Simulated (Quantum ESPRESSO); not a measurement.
# TbO2: parallel and opposed starts, part 2 of 2

Does TbO2 prefer parallel or opposed moments, or none?

Quantum ESPRESSO 7.5; PBE with U = 4.8 eV on Tb f (atomic projectors); plane waves with SSSP 1.3 efficiency PBE potentials, no spin-orbit coupling.

So far, absolute magnetization (μB): step 2 (run 1, typed as ferro +) 6.67.

## 3. Start 2: antiferro q=(0,0,1/2) +−

This order needs a doubled cell of 6 atoms. The wavevector q is in fractions of the reciprocal vectors of the crystal's primitive cell, as the cells of these inputs are built from it; moments change sign between cells as cos(2π q·R).

File pw.in:

```
&CONTROL
  calculation = 'scf'
  prefix = 'pwscf'
  outdir = './tmp'
  pseudo_dir = './pseudo'
  disk_io = 'nowf'
  tprnfor = .true.
  tstress = .true.
/
&SYSTEM
  ibrav = 0
  celldm(1) = 8
  nat = 6
  ntyp = 3
  ecutwfc = 55
  ecutrho = 440
  nbnd = 42
  occupations = 'smearing'
  smearing = 'fd'
  degauss = 0.00734986
  nspin = 2
  starting_magnetization(1) = 0.3158
  starting_magnetization(2) = -0.3158
  starting_magnetization(3) = 0
/
&ELECTRONS
  conv_thr = 1.2d-08
  electron_maxstep = 150
  mixing_beta = 0.3
/
ATOMIC_SPECIES
Tb1   158.9254 Tb.paw.z_19.atompaw.wentzcovitch.v1.2.upf
Tb2   158.9254 Tb.paw.z_19.atompaw.wentzcovitch.v1.2.upf
O      15.9990 O.pbe-n-kjpaw_psl.0.1.UPF
CELL_PARAMETERS alat
   0.0000000000000    0.6165231481592    0.6165231481592
   0.6165231481592    0.0000000000000    0.6165231481592
   1.2330462963183    1.2330462963183    0.0000000000000
ATOMIC_POSITIONS crystal
Tb1     0.0000000000    0.0000000000    0.0000000000
Tb2     0.0000000000    0.0000000000    0.5000000000
O       0.2500000000    0.2500000000    0.1250000000
O       0.2500000000    0.2500000000    0.6250000000
O       0.7500000000    0.7500000000    0.3750000000
O       0.7500000000    0.7500000000    0.8750000000
K_POINTS automatic
8 8 4 0 0 0
HUBBARD {atomic}
U Tb1-4f 4.8000
U Tb2-4f 4.8000
```

Started as:

```sh
OMP_NUM_THREADS=1 mpirun -n 2 pw.x -nk 2 -in pw.in > pw.out
```

The program printed:

```text
[banner, memory and clock lines left out]
Program PWSCF v.7.5 starts

     file Tb.paw.z_19.atompaw.wentzcovitch.v1.2.upf: wavefunction(s)  6S 0P 5D 0D 4F 0F renormalized
     file Tb.paw.z_19.atompaw.wentzcovitch.v1.2.upf: wavefunction(s)  6S 0P 5D 0D 4F 0F renormalized
     file O.pbe-n-kjpaw_psl.0.1.UPF: wavefunction(s)  2P renormalized
     Message from routine setup:
     using ibrav=0 with symmetry is DISCOURAGED, use correct ibrav instead

     bravais-lattice index     =            0
     lattice parameter (alat)  =       8.0000  a.u.
     unit-cell volume          =     479.9302 (a.u.)^3
     number of atoms/cell      =            6
     number of atomic types    =            3
     number of electrons       =        62.00
     number of Kohn-Sham states=           42
     kinetic-energy cutoff     =      55.0000  Ry
     charge density cutoff     =     440.0000  Ry
     scf convergence threshold =      1.2E-08
     mixing beta               =       0.3000
     number of iterations used =            8  plain     mixing
     Exchange-correlation= SLA  PW   PBX  PBC
                           (   1   4   3   4   0   0   0)
     Hubbard projectors: atomic
     Hubbard parameters of DFT+U (Dudarev formulation) in eV:
     U(Tb1-4f) =  4.8000
     U(Tb2-4f) =  4.8000

     Internal variables: lda_plus_u =T, lda_plus_u_kind = 0

     Internal variables: orbital_resolved =F, hub_pot_fix =F, apply_U = F

     celldm(1)=   8.000000  celldm(2)=   0.000000  celldm(3)=   0.000000
     celldm(4)=   0.000000  celldm(5)=   0.000000  celldm(6)=   0.000000

     crystal axes: (cart. coord. in units of alat)
               a(1) = (   0.000000   0.616523   0.616523 )
               a(2) = (   0.616523   0.000000   0.616523 )
               a(3) = (   1.233046   1.233046   0.000000 )

     reciprocal axes: (cart. coord. in units 2 pi/alat)
               b(1) = ( -0.811000  0.811000  0.811000 )
               b(2) = (  0.811000 -0.811000  0.811000 )
               b(3) = (  0.405500  0.405500 -0.405500 )

     PseudoPot. # 1 for Tb read from file:
     Tb.paw.z_19.atompaw.wentzcovitch.v1.2.upf
     Pseudo is Projector augmented-wave + core cor, Zval = 19.0

     PseudoPot. # 2 for Tb read from file:
     Tb.paw.z_19.atompaw.wentzcovitch.v1.2.upf
     Pseudo is Projector augmented-wave + core cor, Zval = 19.0

     PseudoPot. # 3 for O  read from file:
     O.pbe-n-kjpaw_psl.0.1.UPF
     Pseudo is Projector augmented-wave + core cor, Zval =  6.0

     atomic species   valence    mass     pseudopotential
     Tb1              19.00   158.92540     Tb( 1.00)
     Tb2              19.00   158.92540     Tb( 1.00)
     O                 6.00    15.99900     O ( 1.00)

     Starting magnetic structure
     atomic species   magnetization
     Tb1             0.316
     Tb2            -0.316
     O               0.000

     12 Sym. Ops., with inversion, found

   Cartesian axes

     site n.     atom                  positions (alat units)
         1        Tb1    tau(   1) = (   0.0000000   0.0000000   0.0000000  )
         2        Tb2    tau(   2) = (   0.6165231   0.6165231   0.0000000  )
         3        O      tau(   3) = (   0.3082616   0.3082616   0.3082616  )
         4        O      tau(   4) = (   0.9247847   0.9247847   0.3082616  )
         5        O      tau(   5) = (   0.9247847   0.9247847   0.9247847  )
         6        O      tau(   6) = (   1.5413079   1.5413079   0.9247847  )

     number of k points=    35  Fermi-Dirac smearing, width (Ry)=  0.0073
                       cart. coord. in units 2pi/alat
        k(    1) = (   0.0000000   0.0000000   0.0000000), wk =   0.0039062
        k(    2) = (   0.1013749   0.1013749  -0.1013749), wk =   0.0078125
        k(    3) = (  -0.2027499  -0.2027499   0.2027499), wk =   0.0039062
        k(    4) = (   0.1013749  -0.1013749   0.1013749), wk =   0.0234375
        k(    5) = (   0.2027499   0.0000000  -0.0000000), wk =   0.0234375
        [... 30 further k-points ...]

     Dense  grid:    74873 G-vectors     FFT dimensions: (  48,  48,  96)

     Smooth grid:    26513 G-vectors     FFT dimensions: (  36,  36,  72)

     Generating pointlists ...
     new r_m :   0.2202 (alat units)  1.7620 (a.u.) for type    1
     new r_m :   0.2202 (alat units)  1.7620 (a.u.) for type    2
     new r_m :   0.2202 (alat units)  1.7620 (a.u.) for type    3

     Initial potential from superposition of free atoms

     starting charge      61.9912, renormalised to      62.0000

     STARTING HUBBARD OCCUPATIONS:

     =================== HUBBARD OCCUPATIONS ===================
     ------------------------ ATOM    1 ------------------------
     Tr[ns(  1)] (up, down, total) =   7.00000  1.00000  8.00000
     Atomic magnetic moment for atom   1 =   6.00000
     [... lines left out ...]
     ------------------------ ATOM    2 ------------------------
     Tr[ns(  2)] (up, down, total) =   1.00000  7.00000  8.00000
     Atomic magnetic moment for atom   2 =  -6.00000
     [... lines left out ...]
     Number of occupied Hubbard levels =   16.0000

     Atomic wfc used for Hubbard projectors are NOT orthogonalized

     Starting wfcs are   80 randomized atomic wfcs
     Checking if some PAW data can be deallocated...

     Self-consistent Calculation

     iteration #  1     ecut=    55.00 Ry     beta= 0.30
     Davidson diagonalization with overlap
     ethr =  1.00E-02,  avg # of iterations =  2.0

     =================== HUBBARD OCCUPATIONS ===================
     ------------------------ ATOM    1 ------------------------
     Tr[ns(  1)] (up, down, total) =   7.00283  0.09528  7.09811
     Atomic magnetic moment for atom   1 =   6.90756
     [... lines left out ...]
     ------------------------ ATOM    2 ------------------------
     Tr[ns(  2)] (up, down, total) =   0.09210  7.00265  7.09475
     Atomic magnetic moment for atom   2 =  -6.91055
     [... lines left out ...]
     Number of occupied Hubbard levels =   14.1929

     total energy              =   -1623.54090476 Ry
     estimated scf accuracy    <       4.43348839 Ry

     total magnetization       =     0.00 Bohr mag/cell
     absolute magnetization    =    14.18 Bohr mag/cell

     iteration #  2     ecut=    55.00 Ry     beta= 0.30
     Davidson diagonalization with overlap
     ethr =  7.15E-03,  avg # of iterations =  2.0

     total energy              =   -1619.37366540 Ry
     estimated scf accuracy    <      38.44436579 Ry

     total magnetization       =    -0.33 Bohr mag/cell
     absolute magnetization    =     3.12 Bohr mag/cell

     [... further iterations left out ...]

     iteration # 41     ecut=    55.00 Ry     beta= 0.30
     Davidson diagonalization with overlap
     ethr =  9.17E-11,  avg # of iterations =  2.0

     total energy              =   -1624.77668626 Ry
     estimated scf accuracy    <       0.00000002 Ry

     total magnetization       =     0.00 Bohr mag/cell
     absolute magnetization    =    13.15 Bohr mag/cell

     iteration # 42     ecut=    55.00 Ry     beta= 0.30
     Davidson diagonalization with overlap
     ethr =  3.69E-11,  avg # of iterations =  2.4

     Magnetic moment per site  (integrated on atomic sphere of radius R)
     atom   1 (R=0.220)  charge= 14.6641  magn=  6.2833
     atom   2 (R=0.220)  charge= 14.6641  magn= -6.2832
     atom   3 (R=0.220)  charge=  6.0820  magn=  0.0924
     atom   4 (R=0.220)  charge=  6.0820  magn= -0.0924
     atom   5 (R=0.220)  charge=  6.0820  magn= -0.0924
     atom   6 (R=0.220)  charge=  6.0820  magn=  0.0924

     End of self-consistent calculation

     =================== HUBBARD OCCUPATIONS ===================
     ------------------------ ATOM    1 ------------------------
     Tr[ns(  1)] (up, down, total) =   6.99783  0.77408  7.77192
     Atomic magnetic moment for atom   1 =   6.22375
     [... lines left out ...]
     ------------------------ ATOM    2 ------------------------
     Tr[ns(  2)] (up, down, total) =   0.77415  6.99783  7.77198
     Atomic magnetic moment for atom   2 =  -6.22368
     [... lines left out ...]
     Number of occupied Hubbard levels =   15.5439

     [... lines left out ...]
     the Fermi energy is    12.7946 ev

!    total energy              =   -1624.77668630 Ry
     total all-electron energy =     -2060.164256 Ry
     estimated scf accuracy    <       0.00000001 Ry
     smearing contrib. (-TS)   =      -0.00765868 Ry
     internal energy E=F+TS    =   -1624.76902763 Ry

     The total energy is F=E-TS. E is the sum of the following terms:
     one-electron contribution =    -225.27189820 Ry
     hartree contribution      =     161.27364361 Ry
     xc contribution           =     -81.96676674 Ry
     ewald contribution        =    -492.55831987 Ry
     Hubbard energy            =       0.14231401 Ry
     one-center paw contrib.   =    -986.38800044 Ry

     total magnetization       =     0.00 Bohr mag/cell
     absolute magnetization    =    13.15 Bohr mag/cell

     convergence has been achieved in  42 iterations

     Forces acting on atoms (cartesian axes, Ry/au):

     atom    1 type  1   force =    -0.00000000   -0.00000000    0.00000000
     atom    2 type  2   force =     0.00000000    0.00000000   -0.00000000
     atom    3 type  3   force =     0.00079398    0.00079398   -0.00079398
     atom    4 type  3   force =     0.00079842    0.00079842   -0.00079842
     atom    5 type  3   force =    -0.00079842   -0.00079842    0.00079842
     atom    6 type  3   force =    -0.00079398   -0.00079398    0.00079398

     Total force =     0.002758     Total SCF correction =     0.000116

     Computing stress (Cartesian axis) and pressure

          total   stress  (Ry/bohr**3)                   (kbar)     P=      185.52
   0.00126111   0.00000295  -0.00000295          185.52        0.43       -0.43
   0.00000295   0.00126111  -0.00000295            0.43      185.52       -0.43
  -0.00000295  -0.00000295   0.00126111           -0.43       -0.43      185.52
```

Run time: 11 min. Hardware: 2 MPI ranks of Arm Neoverse V1, shared host; peak memory 1.1 GiB.

Spin moment in the atom's sphere by atom:

```tsv
atom	spin moment in the atom's sphere (μB)
Tb1	6.28
Tb2	-6.28
O3	0.09
O4	-0.09
O5	-0.09
O6	0.09
```

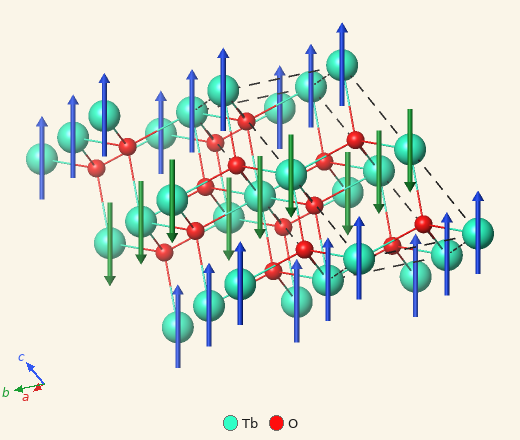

Spin moment in the atom's sphere as arrows, the longest 6.28 μB. Up and down stand for the sign. Arrows give size and sign along the axis of quantisation, drawn up and down the page. The two directions have two colours. 2×2×1 cells are drawn. Some periodic images of atoms are drawn too.

Numbers from this step:

| Quantity | Value |
| --- | --- |
| smearing term TS | 0.1042 eV |
| pressure | 18.55 GPa |
| magnetization | 0 μB |
| absolute magnetization | 13.15 μB |
| final state | antiferromagnetic |

## 4. Run 3, typed as antiferro q=(0,1/2,1/2) +−

This order needs a doubled cell of 6 atoms.

Edit pw.in of step 3 so:

```diff
@@ -36,13 +36,13 @@
    0.0000000000000    0.6165231481592    0.6165231481592
-   0.6165231481592    0.0000000000000    0.6165231481592
-   1.2330462963183    1.2330462963183    0.0000000000000
+   1.2330462963183    0.0000000000000    1.2330462963183
+   1.2330462963183    0.6165231481592    0.6165231481592
 ATOMIC_POSITIONS crystal
 Tb1     0.0000000000    0.0000000000    0.0000000000
-Tb2     0.0000000000    0.0000000000    0.5000000000
-O       0.2500000000    0.2500000000    0.1250000000
-O       0.2500000000    0.2500000000    0.6250000000
-O       0.7500000000    0.7500000000    0.3750000000
-O       0.7500000000    0.7500000000    0.8750000000
+Tb2     0.0000000000    0.5000000000    0.0000000000
+O       0.2500000000    0.0000000000    0.2500000000
+O       0.2500000000    0.5000000000    0.2500000000
+O       0.7500000000    0.0000000000    0.7500000000
+O       0.7500000000    0.5000000000    0.7500000000
 K_POINTS automatic
-8 8 4 0 0 0
+8 4 8 0 0 0
 HUBBARD {atomic}
```

The program printed:

```text
     [... lines left out ...]
Program PWSCF v.7.5 starts
     [... lines left out ...]
     number of atoms/cell      =            6
     [... lines left out ...]
     number of electrons       =        62.00
     number of Kohn-Sham states=           42
     kinetic-energy cutoff     =      55.0000  Ry
     charge density cutoff     =     440.0000  Ry
     scf convergence threshold =      1.2E-08
     [... lines left out ...]
     16 Sym. Ops., with inversion, found
     [... lines left out ...]
     number of k points=    39  Fermi-Dirac smearing, width (Ry)=  0.0073
     [... lines left out ...]
     iteration # 35     ecut=    55.00 Ry     beta= 0.30
     [... lines left out ...]
     Magnetic moment per site  (integrated on atomic sphere of radius R)
     atom   1 (R=0.220)  charge= 14.6611  magn=  6.2895
     atom   2 (R=0.220)  charge= 14.6610  magn= -6.2895
     atom   3 (R=0.220)  charge=  6.0828  magn=  0.0000
     atom   4 (R=0.220)  charge=  6.0828  magn=  0.0000
     atom   5 (R=0.220)  charge=  6.0828  magn=  0.0000
     atom   6 (R=0.220)  charge=  6.0828  magn=  0.0000
     [... lines left out ...]
     Tr[ns(  1)] (up, down, total) =   6.99714  0.77029  7.76743
     [... lines left out ...]
     Tr[ns(  2)] (up, down, total) =   0.77026  6.99714  7.76739
     [... lines left out ...]
     the Fermi energy is    12.8658 ev
!    total energy              =   -1624.77550802 Ry
     [... lines left out ...]
     estimated scf accuracy    <          3.3E-09 Ry
     smearing contrib. (-TS)   =      -0.00726749 Ry
     [... lines left out ...]
     total magnetization       =     0.00 Bohr mag/cell
     absolute magnetization    =    12.95 Bohr mag/cell
     convergence has been achieved in  35 iterations
     [... lines left out ...]
     Total force =     0.000021     Total SCF correction =     0.000130
     [... lines left out ...]
          total   stress  (Ry/bohr**3)                   (kbar)     P=      183.75
     [... lines left out ...]
```

Elapsed: 13 min, on 2 MPI ranks; peak memory 1.2 GiB; 26 min of CPU time.

Spin moment in the atom's sphere by atom:

```tsv
atom	spin moment in the atom's sphere (μB)
Tb1	6.29
Tb2	-6.29
O3	0.00
O4	0.00
O5	0.00
O6	0.00
```

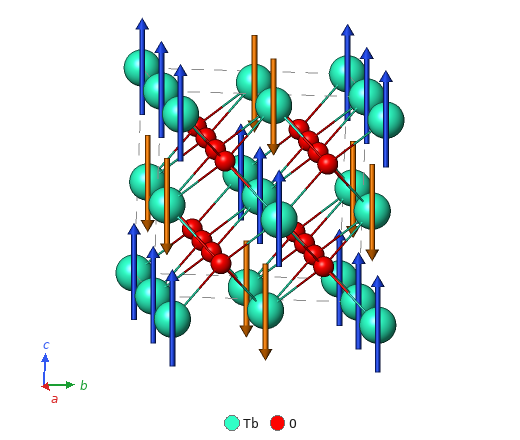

Spin moment in the atom's sphere as arrows, the longest 6.29 μB. Up and down stand for the sign. Arrows give size and sign along the axis of quantisation, drawn up and down the page. The two directions have two colours. 2×1×1 conventional cells are drawn. Some periodic images of atoms are drawn too.

This step gave:

- smearing term TS: 0.09888 eV
- pressure: 18.38 GPa
- magnetization: 0 μB
- absolute magnetization: 12.96 μB
- final state: antiferromagnetic

## 5. Run 4 (no spin polarisation)

File pw.in:

```
&CONTROL
  calculation = 'scf'
  prefix = 'pwscf'
  outdir = './tmp'
  pseudo_dir = './pseudo'
  disk_io = 'nowf'
  tprnfor = .true.
  tstress = .true.
/
&SYSTEM
  ibrav = 0
  celldm(1) = 8
  nat = 3
  ntyp = 2
  ecutwfc = 55
  ecutrho = 440
  nbnd = 23
  occupations = 'smearing'
  smearing = 'fd'
  degauss = 0.00734986
/
&ELECTRONS
  conv_thr = 6d-09
  electron_maxstep = 150
  mixing_beta = 0.3
/
ATOMIC_SPECIES
Tb    158.9254 Tb.paw.z_19.atompaw.wentzcovitch.v1.2.upf
O      15.9990 O.pbe-n-kjpaw_psl.0.1.UPF
CELL_PARAMETERS alat
   0.0000000000000    0.6165231481592    0.6165231481592
   0.6165231481592    0.0000000000000    0.6165231481592
   0.6165231481592    0.6165231481592    0.0000000000000
ATOMIC_POSITIONS crystal
Tb      0.0000000000    0.0000000000    0.0000000000
O       0.2500000000    0.2500000000    0.2500000000
O       0.7500000000    0.7500000000    0.7500000000
K_POINTS automatic
8 8 8 0 0 0
HUBBARD {atomic}
U Tb-4f 4.8000
```

The program printed:

```text
     [... lines left out ...]
Program PWSCF v.7.5 starts
     [... lines left out ...]
     number of atoms/cell      =            3
     [... lines left out ...]
     number of electrons       =        31.00
     number of Kohn-Sham states=           23
     kinetic-energy cutoff     =      55.0000  Ry
     charge density cutoff     =     440.0000  Ry
     scf convergence threshold =      6.0E-09
     [... lines left out ...]
     48 Sym. Ops., with inversion, found
     [... lines left out ...]
     number of k points=    29  Fermi-Dirac smearing, width (Ry)=  0.0073
     [... lines left out ...]
     iteration # 20     ecut=    55.00 Ry     beta= 0.30
     [... lines left out ...]
     Tr[ns(  1)] =   8.17199
     [... lines left out ...]
     the Fermi energy is    12.7329 ev
!    total energy              =    -811.75993563 Ry
     [... lines left out ...]
     estimated scf accuracy    <          2.6E-11 Ry
     smearing contrib. (-TS)   =      -0.01563967 Ry
     [... lines left out ...]
     convergence has been achieved in  20 iterations
     [... lines left out ...]
     Total force =     0.000000     Total SCF correction =     0.000000
     [... lines left out ...]
          total   stress  (Ry/bohr**3)                   (kbar)     P=      126.21
     [... lines left out ...]
```

It took 49 s on 2 MPI ranks; peak memory 0.5 GiB.

This step gave:

```yaml
smearing_term_ts: 0.2128 eV
pressure: 12.62 GPa
final_state: non-magnetic (no spin polarisation)
```

## 6. The states side by side

An order is kept where moments of 0.15 μB or more survive with the typed signs; meshes match where a doubled cell samples the same k points as the first cell.

Orders:

```tsv
start	final state	typed order kept	energy over the lowest (meV a seeded atom)	largest site moment (μB)	net moment (μB a cell of the first run)	mesh matched	CPU time (s)
ferro +	ferromagnetic	yes	33.7	6.279	6.668	yes	270.1
antiferro q=(0,0,1/2) +-	antiferromagnetic	yes	0	6.283	0	yes	1341
antiferro q=(0,1/2,1/2) +-	antiferromagnetic	yes	8.016	6.29	0	yes	1565
no spin polarisation	non-magnetic	-	8550	0	0	yes	98.18
```

## 7. Occupations of the corrected shells in the lowest state

Occupations of the Hubbard shells:

```tsv
block	type	shell	spin	electrons	occupation numbers
1	Tb1	4f	up	6.998	0.999 1.000 1.000 1.000 1.000 1.000 1.000
1	Tb1	4f	down	0.7741	0.019 0.019 0.019 0.037 0.037 0.037 0.606
2	Tb2	4f	up	0.7742	0.019 0.019 0.019 0.037 0.037 0.037 0.606
2	Tb2	4f	down	6.998	0.999 1.000 1.000 1.000 1.000 1.000 1.000
```

## 8. Summary of results

| Item | Value |
| --- | --- |
| lowest state found | antiferromagnetic (from antiferro q=(0,0,1/2) +-) |
| largest site moment | 6.28 μB |
| next state with moments | antiferromagnetic, 8.02 meV a seeded atom higher |
| state without moments (under the same U) | 8550 meV a seeded atom higher |

What this shows: Under a U the spinless run pays the Hubbard penalty of a partly filled shell, so its energy overstates what forming the moments gains. The smearing terms TS of the orders run from 49 to 66 meV a seeded atom, so the differences would change at a smaller width: an order with a larger TS is lowered more by the smearing. Only these 4 starts were compared; other wavevectors, canted and longer-period orders were not. Open 4f shells have many stationary orbital fillings, so the state need not be the lowest, and spin-only moments miss the orbital part. Energies are free energies at an electronic temperature of 1160 K, which lowers moments and differences where the moments are itinerant.

[Logs and program files are shortened in this print: banners, set-up blocks, solver, clock and traceback lines can be left out without a mark of their own.]

[Logs are printed without paths, hosts, clocks, repeated set-up lines and the standing remarks that a program may print on its own settings, such as how far it seeks lower states.]

[Hosts, paths, dates, database ids (printed as entryN), source tags and the programs' standing remarks are cut or masked in the printed files.]

[Where a cell is said to come from a database of computed structures, the database is the Materials Project.]
